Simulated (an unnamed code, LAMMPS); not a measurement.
# Glassy 71SiO2-12Al2O3-8ZnO-8Li2O (mol %) (152 atoms): cheaper and dearer calculations compared

Aim: see how far forces, energy, pressure and gap of glassy 71SiO2-12Al2O3-8ZnO-8Li2O (mol %) (152 atoms) move when the settings change, and what each change costs. A setting counts as converged where the r.m.s. difference of forces stays under 1 % of the r.m.s. force.

Program: the unnamed code. Level of theory: Kohn-Sham DFT, PBE, PAW (set soft_2), plane waves. Results are calculated unless marked as measured.

## Step 1: Set-up

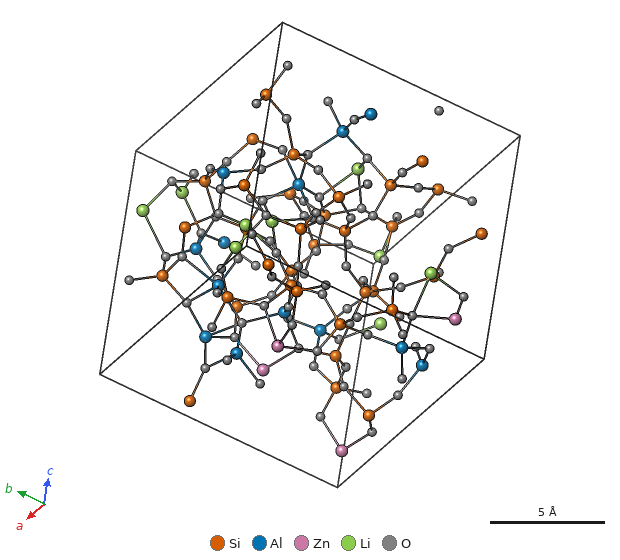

The starting structure, seen from a free direction (silicon orange, aluminium blue, zinc pink, lithium green, oxygen grey). Bonds to atoms that aren't drawn are left out. Some periodic images of atoms are drawn too.

The cell holds 152 atoms: 34 Si, 12 Al, 4 Zn, 8 Li and 94 O. Its edges and angles: a = 12.433 Å, b = 12.433 Å, c = 12.433 Å, α = 90.0°, β = 90.0°, γ = 90.0°. 152 atoms (34 Si, 12 Al, 4 Zn, 8 Li, 94 O) placed at random at 2.52 g/cm³, melted at 4000 K for 10 ps at fixed volume with the Morse and Coulomb pair potential with partial charges (Pedone, Malavasi, Menziani, Cormack and Segre, J. Phys. Chem. B 110, 11780 (2006)). Quenched from 4000 K to 300 K at 50 K/ps and fixed volume, held 10 ps at zero pressure.

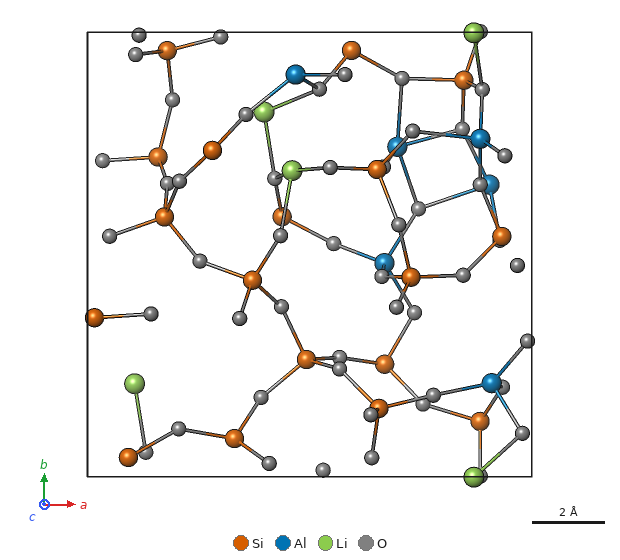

A slice 6 Å thick through the middle of the cell. Bonds to atoms that aren't drawn are left out.

Limits known from the start: The quench rate of 50 K/ps far exceeds what a furnace or splat quench reaches, so expect more defects and frozen-in strain than in a real sample. The network of bonds at the start is that of the classical potential that made the cell, and needn't be the one that DFT or experiment would give. Only the Γ point is sampled in the main run, in a cell whose shortest periodic width is 12 Å.

## Step 2: How the cell was made

A classical potential makes the cell.

This step: classical MD, Morse and Coulomb pair potential with partial charges (Pedone, Malavasi, Menziani, Cormack and Segre, J. Phys. Chem. B 110, 11780 (2006)) (LAMMPS 22 Jul 2025 - Update 4).

The input, in.lmp:

```
# melt-quench of Si34Al12Zn4Li8O94
units metal
atom_style charge
boundary p p p
region box block 0 12.6878 0 12.6878 0 12.6878
create_box 5 box
mass 1 28.0850   # Si
mass 2 26.9815   # Al
mass 3 65.3800   # Zn
mass 4 6.9400   # Li
mass 5 15.9990   # O
create_atoms 1 random 34 452409 NULL overlap 1.5 maxtry 2000
create_atoms 2 random 12 452416 NULL overlap 1.5 maxtry 2000
create_atoms 3 random 4 452423 NULL overlap 1.5 maxtry 2000
create_atoms 4 random 8 452430 NULL overlap 1.5 maxtry 2000
create_atoms 5 random 94 452437 NULL overlap 1.5 maxtry 2000
pair_style hybrid/overlay pedone 5.5 coul/long 8.0
pair_coeff * * coul/long
pair_coeff 1 5 pedone 0.340554 2.006700 2.100000 1   # Si-O
pair_coeff 2 5 pedone 0.361581 1.900442 2.164818 0.9   # Al-O
pair_coeff 3 5 pedone 0.001221 3.150679 2.851850 1   # Zn-O
pair_coeff 4 5 pedone 0.001114 3.429506 2.681360 1   # Li-O
pair_coeff 5 5 pedone 0.042395 1.379316 3.618701 22   # O-O
set type 1 charge 2.4
set type 2 charge 1.8
set type 3 charge 1.2
set type 4 charge 0.6
set type 5 charge -1.2
kspace_style pppm 1.0e-4
neigh_modify delay 0 every 1 check yes
thermo_style custom step time temp pe press density
thermo_modify norm yes
timestep 0.002
thermo 100
# [... 15 lines left out ...]
fix md all nvt temp 4000 300 0.2
run 37000 post no
unfix md
thermo 1666
fix md all npt temp 300 300 0.2 iso 0 0 2
run 5000 post no
unfix md
write_dump all custom glass.dump id type xs ys zs modify sort id
```

Run with:

```bash
$ lmp -in in.lmp -log none -nocite
```

Numbers of over 12 decimals in the logs are rounded to 6 here.

The log of the run:

```text
LAMMPS (22 Jul 2025 - Update 4)
Created orthogonal box = (0 0 0) to (12.6878 12.6878 12.6878)
Created 34 atoms
Created 12 atoms
Created 4 atoms
Created 8 atoms
Created 94 atoms
PPPM initialization ...
  G vector (1/distance) = 0.38888846
  grid = 15 15 15
  estimated relative force accuracy = 4.2506154e-05
   Step          Time           Temp          PotEng         Press         Density
         0   0              0             -1.2366501      637626.57      2.5199835
       100   0.2            0             -15.151803     -45162.291      2.5199835
       102   0.204          0             -15.154593     -44685.323      2.5199835
Minimization stats:
  Stopping criterion = energy tolerance
  Energy initial, next-to-last, final =
     -1.23665010711966  -15.1533536038648   -15.154592620758
  Force two-norm initial, final = 396.3077 2.8064255
  Iterations, force evaluations = 102 131
   Step          Time           Temp          PotEng         Press         Density
         0   0              4000          -15.154593     -3856.9848      2.5199835
       500   1              2083.8053     -14.991428     -9428.1223      2.5199835
      1000   2              1878.2069     -14.96408       7571.5157      2.5199835
   Step          Time           Temp          PotEng         Press         Density
      1000   2              1878.2069     -14.96408       7571.5157      2.5199835
      1666   3.332          4178.5288     -14.547838      2699.5015      2.5199835
      2499   4.998          3806.2002     -14.592538      39887.077      2.5199835
      3332   6.664          4023.1484     -14.624916      43628.695      2.5199835
      4165   8.33           3975.0561     -14.658763      8469.2561      2.5199835
      4998   9.996          4300.7982     -14.63755       24815.923      2.5199835
[... 2 lines left out ...]
   Step          Time           Temp          PotEng         Press         Density
[... 12 lines left out ...]
   Step          Time           Temp          PotEng         Press         Density
[... 1 line left out ...]
     43316   86.632         280.5553      -15.325305     -14115.903      2.6200651
     44982   89.964         297.91332     -15.334135     -124.62809      2.683816
     46648   93.296         302.54831     -15.327488     -2402.6651      2.6853949
     48000   96             294.34622     -15.329519     -7864.9119      2.6784006
```

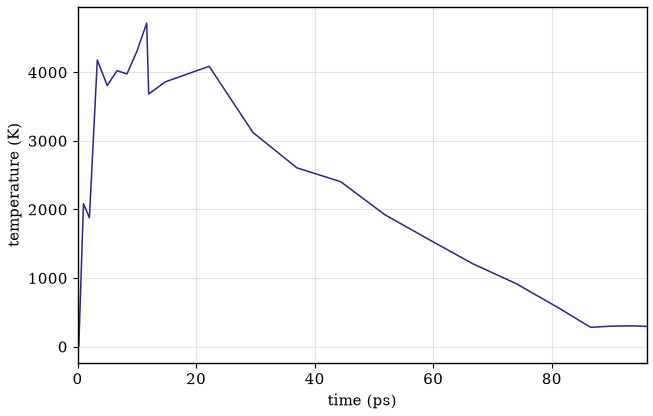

Temperature, plotted against time.

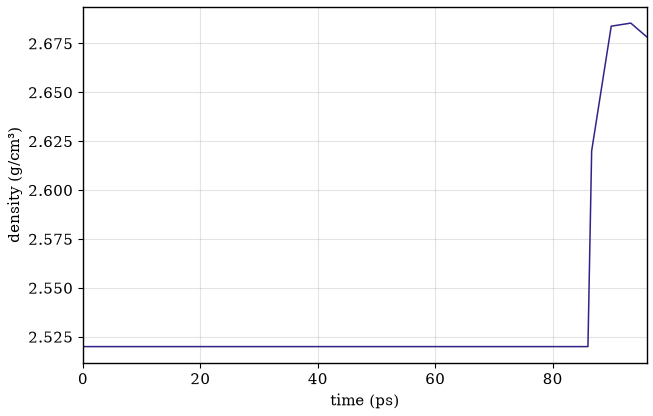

Density, plotted against time.

## Step 3: Plane-wave single point

The first run fixes the reference, at a cutoff of 420 eV.

The input, input.yaml:

```yaml
crystal:
  lattice:
    - [12.43255, 0.0, 0.0]
    - [0.0, 12.43255, 0.0]
    - [0.0, 0.0, 12.43255]
  atoms:
    - { symbol: Si, position: [0.09199, 0.04332, 0.59185] }
    - { symbol: Si, position: [0.2709, 0.3412, 0.76113] }
    - { symbol: Si, position: [0.17075, 0.9347, 0.80778] }
    - { symbol: Si, position: [0.20228, 0.67454, 0.07812] }
    - { symbol: Si, position: [0.37116, 0.44213, 0.56331] }
    - { symbol: Si, position: [0.57785, 0.15869, 0.84512] }
    - { symbol: Si, position: [0.84707, 0.8923, 0.4081] }
    - { symbol: Si, position: [0.95806, 0.65184, 0.03306] }
    - { symbol: Si, position: [0.65589, 0.15376, 0.60236] }
    - { symbol: Si, position: [0.51182, 0.79003, 0.17105] }
    - { symbol: Si, position: [0.72793, 0.4489, 0.58626] }
    - { symbol: Si, position: [0.66878, 0.25312, 0.27016] }
    - { symbol: Si, position: [0.59417, 0.95941, 0.4449] }
    - { symbol: Si, position: [0.43807, 0.5852, 0.28533] }
    - { symbol: Si, position: [0.33082, 0.08582, 0.51697] }
    - { symbol: Si, position: [0.32575, 0.12687, 0.88215] }
    - { symbol: Si, position: [0.17943, 0.95878, 0.39544] }
    - { symbol: Si, position: [0.65204, 0.69143, 0.61002] }
    - { symbol: Si, position: [0.88342, 0.12447, 0.31691] }
    - { symbol: Si, position: [0.35233, 0.41087, 0.15039] }
    - { symbol: Si, position: [0.17319, 0.58465, 0.52871] }
    - { symbol: Si, position: [0.65387, 0.09287, 0.07675] }
    - { symbol: Si, position: [0.11574, 0.33346, 0.11805] }
    - { symbol: Si, position: [0.49274, 0.26365, 0.44923] }
    - { symbol: Si, position: [0.05773, 0.8735, 0.01349] }
    - { symbol: Si, position: [0.96585, 0.26012, 0.93356] }
    - { symbol: Si, position: [0.81163, 0.46264, 0.97104] }
    - { symbol: Si, position: [0.61202, 0.74166, 0.96016] }
    - { symbol: Si, position: [0.93245, 0.54068, 0.49536] }
    - { symbol: Si, position: [0.28112, 0.73439, 0.70486] }
    - { symbol: Si, position: [0.63027, 0.40301, 0.80108] }
    - { symbol: Si, position: [0.69366, 0.86208, 0.75793] }
    [... 114 atom lines left out ...]
    - { symbol: O, position: [0.16188, 0.80152, 0.05642] }
    - { symbol: O, position: [0.04979, 0.54116, 0.53768] }
    - { symbol: O, position: [0.21453, 0.81808, 0.7845] }
    - { symbol: O, position: [0.35675, 0.81529, 0.64094] }
    - { symbol: O, position: [0.12143, 0.59793, 0.83851] }
    - { symbol: O, position: [0.54403, 0.04604, 0.12747] }
kpoints:
  mp_grid: { grid: [1, 1, 1] }
hamiltonian:
  xc: pbe
scf:
  occupations: { method: fixed }
output:
  forces: true
  stress: true
  populations: true
  dos:
    method: { smearing: { sigma: 0.08 } }
    de: 0.1
    projected: { site_lists: { Al: [Al], Li: [Li], O: [O], Si: [Si], Zn: [Zn] } }
  eigenvalues: true
  write_density: true
  write_potential: true
  volumetric_format: npy
  elf: true
```

Run with:

```bash
$ dft run input.yaml --threads 4 --pin off --max-ram 8192MiB --backend cpu --events-out ev --progress --plain --runs-dir out
```

The log of the run:

```text
Engine: dft, aarch64-unknown-linux-gnu
Pseudopotentials: kind: paw
Pseudopotential: Si, paw, valence charge 4, recommended cutoff 420 eV (normal), Si.paw
Pseudopotential: Al, paw, valence charge 3, recommended cutoff 420 eV (normal), Al.paw
Pseudopotential: Zn, paw, valence charge 12, recommended cutoff 420 eV (normal), Zn.paw
Pseudopotential: Li, paw, valence charge 3, recommended cutoff 420 eV (normal), Li.paw
Pseudopotential: O, paw, valence charge 6, recommended cutoff 420 eV (normal), O.paw
[... 5 lines on functional and potentials left out ...]
Crystal: 152 atoms, lattice volume = 1921.678 Å³
Basis set: ecut = 420 eV, 37529 PW (Γ), exchange–correlation on 180×180×180 points (8 copies of the dense FFT grid, shifted against one another)
Bands: 556, of which v1, the nominal top of the filled ones, is band 404 counted from 1 (403 counted from 0)
Symmetry: 1 space group operations
Space group: P1 (ITA 1), of the structure as read, at distance tolerance 1.2e-4 Å
k-points: 1
[... 11 lines on functional and potentials left out ...]
Initial density: superposition of atomic densities (neutral atoms: chi_scale 0, normalization atom), corrected by the library's trained network
Initial wavefunctions: pseudopotential atomic-orbital guess
Functional: x = pbe(κ = 0.804, μ = 0.219515), c = pbe(β = 0.066725)
SCF iter   1: F=—  HF=-96475.370026 eV  |F-HF|=—  |Δ(HF+E_count)|=         —  Δρ=2.21e-3  dr2=1.61e-1  ethr=1.77e-3  ⟨swp⟩=4.0  Hψ=2120  notcnv=0  defer=150
preconditioner: auto → Resta (q_TF=auto, 2.361 Å⁻¹)  ε∞=3.2  [insulator: Δε(μ)=3.489 eV  Ē_g=15.942 eV  n_scr=436 (ndim 8)  ℏωp=23.8 eV  f_vac=0.139  ε∞_Penn≈3.2]
SCF iter   2: F=—  HF=-96475.369277 eV  |F-HF|=—  |Δ(HF+E_count)|=   7.49e-4  Δρ=1.19e-3  dr2=4.31e-2  ethr=2.00e-5  ⟨swp⟩=2.0  Hψ=899  notcnv=0  defer=150
SCF iter   3: F=—  HF=-96475.367915 eV  |F-HF|=—  |Δ(HF+E_count)|=   1.36e-3  Δρ=6.40e-4  dr2=1.08e-2  ethr=5.34e-6  ⟨swp⟩=3.0  Hψ=715  notcnv=0  defer=150
SCF iter   4: F=—  HF=-96475.365759 eV  |F-HF|=—  |Δ(HF+E_count)|=   2.16e-3  Δρ=2.05e-4  dr2=9.87e-4  ethr=1.33e-6  ⟨swp⟩=2.0  Hψ=726  notcnv=0  defer=150
SCF iter   5: F=—  HF=-96475.365749 eV  |F-HF|=—  |Δ(HF+E_count)|=   1.07e-5  Δρ=1.45e-4  dr2=3.00e-4  ethr=1.22e-7  ⟨swp⟩=2.0  Hψ=711  notcnv=0  defer=150
SCF iter   6: F=—  HF=-96475.365653 eV  |F-HF|=—  |Δ(HF+E_count)|=   9.54e-5  Δρ=3.96e-5  dr2=3.26e-5  ethr=3.72e-8  ⟨swp⟩=2.0  Hψ=694  notcnv=0  defer=147
SCF iter   7: F=—  HF=-96475.369363 eV  |F-HF|=—  |Δ(HF+E_count)|=   3.71e-3  Δρ=1.86e-5  dr2=6.76e-6  ethr=4.03e-9  ⟨swp⟩=2.0  Hψ=960  notcnv=0  defer=146
SCF iter   8: F=—  HF=-96475.369365 eV  |F-HF|=—  |Δ(HF+E_count)|=   1.36e-6  Δρ=8.71e-6  dr2=1.53e-6  ethr=8.37e-10  ⟨swp⟩=2.0  Hψ=760  notcnv=0  defer=146
SCF iter   9: F=—  HF=-96475.369365 eV  |F-HF|=—  |Δ(HF+E_count)|=   3.80e-7  Δρ=2.61e-6  dr2=1.54e-7  ethr=1.89e-10  ⟨swp⟩=2.0  Hψ=734  notcnv=0  defer=146
SCF iter  10: F=-96475.369365 eV  HF=-96475.369365 eV  |F-HF|=2.96e-8  |Δ(HF+E_count)|=   3.99e-8  Δρ=1.70e-6  dr2=4.75e-8  ethr=1.24e-11  ⟨swp⟩=25.0  Hψ=5117  notcnv=0
SCF 1 converged in 10 iterations: F = -96475.369365 eV  dr2 = 4.75e-8
  greatest PAW one-centre occupation: 1.000 electrons in one spin orbital (limit 2), on the Li atom at site 50 (counted from 0), in its partial waves of l = 0
SCF converged after 10 iterations
Free energy (F): -96475.369365 eV
Harris-Foulkes:  -96475.369365 eV  (|F-HF|=2.96e-8)
Internal energy: -96475.369365 eV  (E = F + TS)
E sigma→0 (E₀):  -96475.369365 eV
Fermi energy:    3.578723 eV
--- Per-component energies (eV) ---
  E_band       = -3626.854546
  E_kinetic    = 19349.909178
  E_local      = -59565.948997  (includes V_loc(G=0)·N_el)
  E_nonlocal   = 7684.191899
  E_hartree    = 22722.924407
  E_xc         = -10008.265481
  E_vxc        = -11218.510675  (∫ρ·V_xc dr)
  E_paw        = -45502.217757  (= ΣΔE_a)
  E_vpaw       = -5322.579100  (= ΣTr[D̂ρ^β])
  E_aug_tail   = 0.239796  (compensation charges beyond the density's cutoff)
  E_ewald      = -31156.202410
  E_smearing   = -0.000000  (= −TS)
  E_closure    = 0.000000  (closes the sum)
  Σ components = -96475.369365   (vs F -96475.369365, Δ=0.00e0)
--- Forces (eV/Å), atoms counted from 1 ---
  atom   1  Si     3.18252960     0.33326910    -0.89535330
  atom   2  Si    -3.68022104     1.19322488    -0.23549861
  atom   3  Si     1.48110657     1.64582911    -0.43065009
  atom   4  Si    -4.16293559     2.39373054     1.46783520
  atom   5  Si    -0.50073495     0.05177416     1.18806252
  atom   6  Si    -1.32111705     1.81620054     3.02147077
  atom   7  Si    -2.46968352     1.07309286     0.52348280
  atom   8  Si     2.65245885    -0.02583059     0.78283140
  atom   9  Si    -1.18861164     0.48728434    -0.12790964
  atom  10  Si     2.15919735    -2.18997702    -1.11064903
  atom  11  Si    -1.38624434     3.87967210     1.49933634
  atom  12  Si     3.01628903    -1.86654133    -1.02558698
  atom  13  Si     1.30913369    -0.21095398     1.85639390
  atom  14  Si     3.08334713     2.17970576    -0.85652978
[...]
atom 151  O      2.21208134     0.44421730     1.05985067
  atom 152  O     -0.08561249    -0.24461100    -0.70432160
  max |Σ_I F_I| component: 5.15e-5 eV/Å
--- Stress (GPa, compression-positive) ---
        5.880415       0.071884      -0.037325
        0.071886       5.743109       0.091368
       -0.037318       0.091365       6.540729
  P = ⅓ Tr σ = 6.0548 GPa (60.548 kbar)
--- Band table (eV) ---
  k-point 0: bands = ["-41.2939", "-41.0773", "-41.0099", "-40.8181", [... 540 levels ...], "14.2330", "14.2659", "14.3038", "14.3118", "14.3478", "14.3777", "14.4203", "14.4467", "14.4713", "14.5264", "14.5435", "14.5452"]
--- Löwdin populations: 152 sites ---
  site symbol       q [e]
     0     Si      2.2307
     1     Si      2.2304
     2     Si      2.1932
[...]
151      O      6.8506
  spilling = 0.011845 (of n_electrons = 808.000000)
```

It took 2.1 min on 4 threads of Arm Neoverse N1, shared host; peak memory 3.1 GiB.

Numbers from this run:

```
free energy                                      : -96475.3694 eV
free energy per atom                             : -634.7064 eV/atom
SCF cycles                                       : 10
pressure                                         : 6.055 GPa
r.m.s. force component                           : 1.376 eV/Å
longest force                                    : 7.373 eV/Å
Fermi energy                                     : 3.579 eV
gap (highest filled to lowest empty level) : 3.345 eV
spilling of the projection                       : 0.01184
```

The r.m.s. force component of 1.4 eV/Å and the pressure of 6.1 GPa set the scale for the differences below.

## Step 4: Cutoff 500 eV

A higher cutoff tests whether the basis of the reference is converged. It goes from 420 to 500 eV.

input.yaml: that of step 3 with these lines changed.

```diff
@@ -16,3 +16,3 @@
   stress: true
-  populations: true
+  populations: intrinsic
   dos:
@@ -22,5 +22,3 @@
   eigenvalues: true
-  write_density: true
-  write_potential: true
-  volumetric_format: npy
-  elf: true
+basis:
+  ecutwfc: "500 eV"
```

The log of the run:

```text
[...]
Crystal: 152 atoms, lattice volume = 1921.678 Å³
Basis set: ecut = 500 eV, 48693 PW (Γ), exchange–correlation on 192×192×192 points (8 copies of the dense FFT grid, shifted against one another)
Bands: 556, of which v1, the nominal top of the filled ones, is band 404 counted from 1 (403 counted from 0)
Symmetry: 1 space group operations
[...]
k-points: 1
[...]
SCF iter   1: F=—  HF=-96475.868958 eV  |F-HF|=—  |Δ(HF+E_count)|=         —  Δρ=2.39e-3  dr2=1.63e-1  ethr=1.77e-3  ⟨swp⟩=4.0  Hψ=2120  notcnv=0  defer=150
[...]
SCF iter   9: F=—  HF=-96475.861547 eV  |F-HF|=—  |Δ(HF+E_count)|=   3.63e-7  Δρ=2.87e-6  dr2=1.80e-7  ethr=1.83e-10  ⟨swp⟩=2.0  Hψ=734  notcnv=0  defer=146
SCF iter  10: F=-96475.861547 eV  HF=-96475.861547 eV  |F-HF|=4.14e-8  |Δ(HF+E_count)|=   3.31e-8  Δρ=1.75e-6  dr2=4.82e-8  ethr=1.24e-11  ⟨swp⟩=20.0  Hψ=3665  notcnv=0
SCF 1 converged in 10 iterations: F = -96475.861547 eV  dr2 = 4.82e-8
[...]
SCF converged after 10 iterations
Free energy (F): -96475.861547 eV
[...]
Internal energy: -96475.861547 eV  (E = F + TS)
E sigma→0 (E₀):  -96475.861547 eV
Fermi energy:    3.578771 eV
[...]
Σ components = -96475.861547   (vs F -96475.861547, Δ=0.00e0)
--- Forces (eV/Å), atoms counted from 1 ---
  atom   1  Si     3.18188830     0.33371951    -0.89537067
  atom   2  Si    -3.67972002     1.19290450    -0.23574126
  atom   3  Si     1.48121008     1.64572847    -0.43075168
  atom   4  Si    -4.16195394     2.39333996     1.46752730
[...]
atom 152  O     -0.08572894    -0.24549056    -0.70500152
  max |Σ_I F_I| component: 2.59e-5 eV/Å
--- Stress (GPa, compression-positive) ---
        5.894253       0.072385      -0.037468
        0.072386       5.756542       0.090888
       -0.037462       0.090885       6.554922
  P = ⅓ Tr σ = 6.0686 GPa (60.686 kbar)
--- Band table (eV) ---
[...]
--- intrinsic populations: 152 sites ---
  site symbol       q [e]
     0     Si      2.2487
     1     Si      2.2484
     2     Si      2.2128
[...]
151      O      6.9364
  spilling = 0.000000 (of n_electrons = 808.000000)
```

It took 2.5 min on 4 threads; peak memory 3.7 GiB; 8.1 min of CPU time.

Forces differ from the reference by 0.80 meV/Å r.m.s., 0.058 % of their size, well within a tolerance of 1 %; the energy by -3.2 meV/atom.

(Part 1 of 3 ends here.)

[Logs are printed without paths, hosts, clocks, repeated set-up lines and the standing remarks that a program may print on its own settings, such as how far it seeks lower states.]

[Hosts, paths, dates, database ids (printed as entryN), source tags and the programs' standing remarks are cut or masked in the printed files.]
